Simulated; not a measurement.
# TaBe2 (Fd-3m): scan of the energy under strain in Python

Aim: a scan of the energy under strain, for TaBe2 (Fd-3m), run from a script.

All numbers are computed with an electronic-structure code through its Python package. Level of theory: DFT r2SCAN, plane waves, PAW.

## 1. The structure

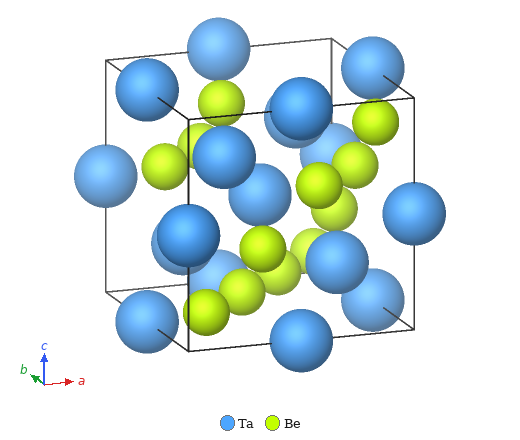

The structure that the script starts from, seen slightly off an axis (tantalum blue, beryllium green). The cell is the conventional one. Atoms on cell faces are repeated.

No structure file is read: the coordinates are typed or built in the script.

## 2. The script

strain.py reads:

```python
'''A biaxial strain scan of TaBe2.'''

import warnings

import dft as az
import matplotlib.pyplot as plt
import numpy as np

vectors0 = np.array([
    [0.0, 3.255866, 3.255866],
    [3.255866, 0.0, 3.255866],
    [3.255866, 3.255866, 0.0],
])
sites = [
    ('Ta', (0.75, 0.75, 0.75)),
    ('Ta', (0.5, 0.5, 0.5)),
    ('Be', (0.125, 0.625, 0.125)),
    ('Be', (0.125, 0.125, 0.625)),
    ('Be', (0.625, 0.125, 0.125)),
    ('Be', (0.125, 0.125, 0.125)),
]


def make_crystal(cell):
    crystal = az.Crystal(lattice=az.Lattice.of(cell))
    for symbol, position in sites:
        crystal = crystal.atom(symbol, position)
    return crystal


def main() -> None:
    warnings.simplefilter('ignore', az.DeckWarning)

    # clamped ions: the fractional positions stay as typed
    values = np.linspace(-0.05, 0.05, 5)
    energies = []
    for d in values:
        strain = np.diag([d, d, 0])
        cell = vectors0 @ (np.eye(3) + strain)
        model = (
            make_crystal(cell).calculation()
            .functional('r2scan')
            .occupations(az.OccupationsMethod.FERMI_DIRAC, width=100 * az.meV)
            .basis(520)
            .kpoints(9, 9, 9)
        )
        data = model.run(threads=1).report
        energies.append(data['free_energy_ev'] / len(sites))
        print(f'd = {d:+.4f}  F = {energies[-1]:.5f} eV/atom')
    energies = np.array(energies)

    for value, e in zip(values, energies):
        print(f'strain {value:7.3f}   E - Emin = {1000 * (e - energies.min()):9.3f} meV/atom')
    plt.figure(figsize=(4.5, 3))
    plt.plot(values, 1000 * (energies - energies.min()), 'o-')
    plt.xlabel('strain')
    plt.ylabel('meV/atom')
    plt.tight_layout()
    plt.savefig('strain.png', dpi=100)
    curvature = 2 * np.polyfit(values, energies, 3)[1]
    volume = abs(np.linalg.det(vectors0)) / len(sites)
    print(f'd2E/dd2 over the volume: {curvature / volume * 160.21766:.1f} GPa')


if __name__ == '__main__':
    main()
```

## 3. The calls as engine input

The package turns the script's settings into the engine's input (first run):

```yaml
crystal:
  lattice:
    - [0.0, 3.0930727, 3.255866]
    - [3.0930727, 0.0, 3.255866]
    - [3.0930727, 3.0930727, 0.0]
  atoms:
    - { symbol: Ta, position: [0.75, 0.75, 0.75] }
    - { symbol: Ta, position: [0.5, 0.5, 0.5] }
    - { symbol: Be, position: [0.125, 0.625, 0.125] }
    - { symbol: Be, position: [0.125, 0.125, 0.625] }
    - { symbol: Be, position: [0.625, 0.125, 0.125] }
    - { symbol: Be, position: [0.125, 0.125, 0.125] }
basis:
  ecutwfc: 520.0
kpoints:
  mp_grid:
    grid: [9, 9, 9]
hamiltonian:
  xc: r2scan
scf:
  occupations:
    method: fermi_dirac
    width: 0.1
```

## 4. Running it

Run with:

```sh
$ python strain.py
```

Standard output:

```text
d = -0.0500  F = -3377.14167 eV/atom
d = -0.0250  F = -3377.20513 eV/atom
d = +0.0000  F = -3377.22409 eV/atom
d = +0.0250  F = -3377.20498 eV/atom
d = +0.0500  F = -3377.15349 eV/atom
strain  -0.050   E - Emin =    82.422 meV/atom
strain  -0.025   E - Emin =    18.968 meV/atom
strain   0.000   E - Emin =     0.000 meV/atom
strain   0.025   E - Emin =    19.116 meV/atom
strain   0.050   E - Emin =    70.605 meV/atom
d2E/dd2 over the volume: 853.0 GPa
```

Wall time 60 s (1 thread of Arm Neoverse V1, shared host); peak memory 0.67 GiB.

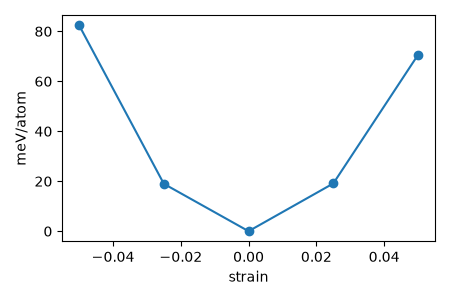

strain.png, as the script drew it.

## 5. Inputs of later runs

The engine's inputs for some of the other runs:

Run 2, against run 1:

```diff
@@ -3,3 +3,3 @@
-    - [0.0, 3.0930727, 3.255866]
-    - [3.0930727, 0.0, 3.255866]
-    - [3.0930727, 3.0930727, 0.0]
+    - [0.0, 3.17446935, 3.255866]
+    - [3.17446935, 0.0, 3.255866]
+    - [3.17446935, 3.17446935, 0.0]
```

Run 3, against run 1:

```diff
@@ -3,3 +3,3 @@
-    - [0.0, 3.0930727, 3.255866]
-    - [3.0930727, 0.0, 3.255866]
-    - [3.0930727, 3.0930727, 0.0]
+    - [0.0, 3.255866, 3.255866]
+    - [3.255866, 0.0, 3.255866]
+    - [3.255866, 3.255866, 0.0]
```

Run 4, against run 1:

```diff
@@ -3,3 +3,3 @@
-    - [0.0, 3.0930727, 3.255866]
-    - [3.0930727, 0.0, 3.255866]
-    - [3.0930727, 3.0930727, 0.0]
+    - [0.0, 3.33726265, 3.255866]
+    - [3.33726265, 0.0, 3.255866]
+    - [3.33726265, 3.33726265, 0.0]
```

## 6. Run by run

One row for each of the 5 runs:

```csv
run,strain,energy from run 3 (meV/atom),SCF cycles,CPU time (s)
1,-0.050,82.42,7,13
2,-0.025,18.97,6,13
3,0.000,0.00,6,6.1
4,0.025,19.12,6,13
5,0.050,70.60,6,13
```

Energies are free energies F = E - TS of the smeared occupations. 

## 7. What came out

| quantity | value |
| --- | --- |
| curvature under the strain | 853.0 GPa |
| runs compared | 5 |
| range of energy | 82.42 meV/atom |
| lowest point, strain | 0.000 |

Against the unstrained cell the energy per atom changes by +82.42 meV at one end of the scan and +70.60 meV at the other, and its second derivative over the volume is 853.0 GPa. Reading the output:
- The curvature belongs to this strain pattern and to the cell's stress; it equals a single elastic constant only for simple patterns.
- In a metal a curvature from energy changes of a few meV or less hangs on mesh and smearing, in size and even in sign.
- Spin-orbit coupling, which matters for elements this heavy, is left out.
- The structure comes from a database of computed cells and needn't be a stable or known phase.
- The ions keep their fractional positions (clamped ions).
